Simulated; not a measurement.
# Atomic motion in the optical modes of C

C, trigonal, space group R3̄m (No. 166); a = 2.445 Å and c = 20.645 Å. Drawn are two of the zone-centre modes. The arrows give direction and relative size of each atom's displacement. Modes computed with LDA by linear response (a plane-wave cutoff of 420 eV and 15 × 15 × 15 k-points), at the computed lattice constants.

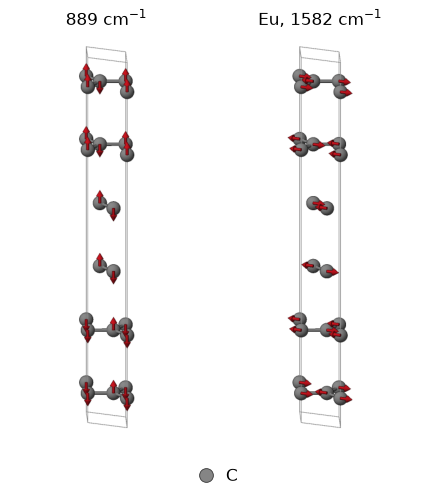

- The mode at 889 cm⁻¹.
- The Eu mode at 1582 cm⁻¹ is twofold, so the motion can also point elsewhere.

Away from the zone centre this structure has imaginary frequencies with LDA, so it isn't stable at this level.

Whether C takes this structure at room conditions isn't tested here.

Run time: 87 s on 4 threads of Arm Neoverse V2, shared host (DFPT phonons, LDA, C, 4 atoms, k-mesh 15×15×15, cutoff 420 eV).
